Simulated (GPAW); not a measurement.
# NaCl, KCl and RbCl side by side

NaCl, KCl and RbCl in one structure type (Fm3̄m), each computed with PBE in GPAW. They differ in one element alone, Na, K and Rb, which stand in one column of the periodic table. Each panel has its zero at its own valence-band top.

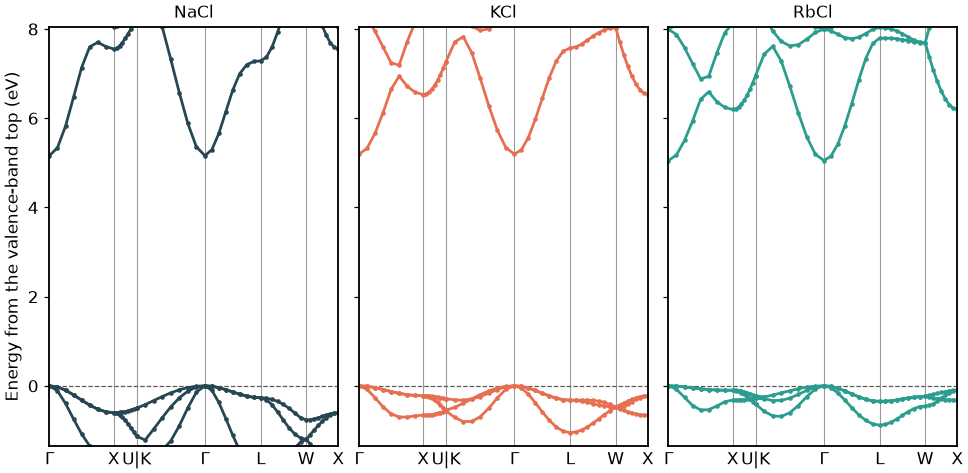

```
compound  a (Å)  gap on the path (eV)    kind  valence top  conduction bottom
    NaCl   5.62                  5.16  direct            Γ                  Γ
     KCl   6.29                  5.19  direct            Γ                  Γ
    RbCl   6.55                  5.05  direct            Γ                  Γ
```

The gap doesn't follow the column: NaCl has 5.16 eV, KCl has 5.19 eV and RbCl has 5.05 eV. All three gaps are direct on this path.

Measured cost of this study's runs, whether or not they are used above (GPAW, PBE, 2 atoms, cutoff 450 eV), on shared hosts:

| run | formula | k-mesh | hardware | wall time |
| --- | --- | --- | --- | --- |
| SCF | NaCl | 8×8×8 | 4 MPI ranks of Intel Xeon Platinum 8559C (Emerald Rapids) | 4.5 s |
| bands | NaCl | – | 4 MPI ranks of Intel Xeon Platinum 8559C (Emerald Rapids) | 4.8 s |
| SCF | KCl | 6×6×6 | 4 MPI ranks of Intel Xeon Platinum 8259CL at 2.50GHz (Skylake/Cascade Lake) | 11 s |
| bands | KCl | – | 4 MPI ranks of Intel Xeon Platinum 8259CL at 2.50GHz (Skylake/Cascade Lake) | 14 s |
| SCF | RbCl | 6×6×6 | 4 MPI ranks of Arm Neoverse V2 | 4.8 s |
| bands | RbCl | – | 4 MPI ranks of Arm Neoverse V2 | 7.3 s |

Each time is that of one step. Some steps read the files of earlier runs, which need not all be listed here.
